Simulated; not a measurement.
# ε₂ of GaN: PBEsol, r²SCAN and PBE compared

GaN (space group P6₃mc, No. 186); a = 3.180 Å and c = 5.166 Å. The same cell was run with PBEsol, r²SCAN and PBE on 12 × 12 × 6 k-points, from independent transitions between the bands. The plot shows ε₂ for a field across the optic axis.

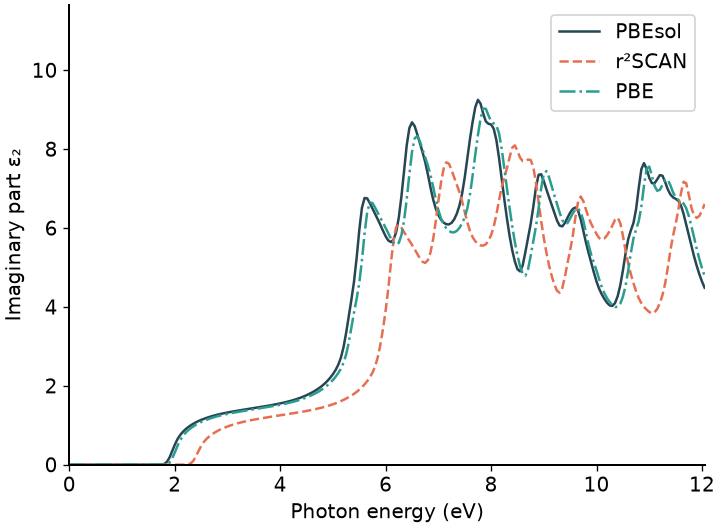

| functional | smallest vertical gap (eV) | ε∞, field across the optic axis | one peak of ε₂ (eV) |
| --- | --- | --- | --- |
| PBEsol | 1.91 | 6.01 | 7.8 |
| r²SCAN | 2.38 | 5.31 | 8.4 |
| PBE | 1.96 | 5.88 | 7.9 |

r²SCAN opens the widest vertical gap, 2.38 eV, 0.47 eV more than PBEsol, and has the lowest ε∞. Moved up by 0.70 eV, the curve of PBEsol stays within 13 % of the tallest peak from that of r²SCAN. Small bumps can be left over from the k-mesh. The attraction between electron and hole is left out; it would move strength to lower energies. Local fields are left out. All of these functionals as a rule give too small a gap.

Values given without a source come from calculations.

Measured cost of the runs behind these results (SCF and optical response, GaN, 4 atoms, k-mesh 8×8×5, dense mesh 12×12×6), all on 4 threads of Arm Neoverse V2, shared host:

| level | cutoff | wall time |
| --- | --- | --- |
| PBE | 420 eV | 35 s |
| r2SCAN | 500 eV | 45 s |
| PBEsol | 420 eV | 35 s |
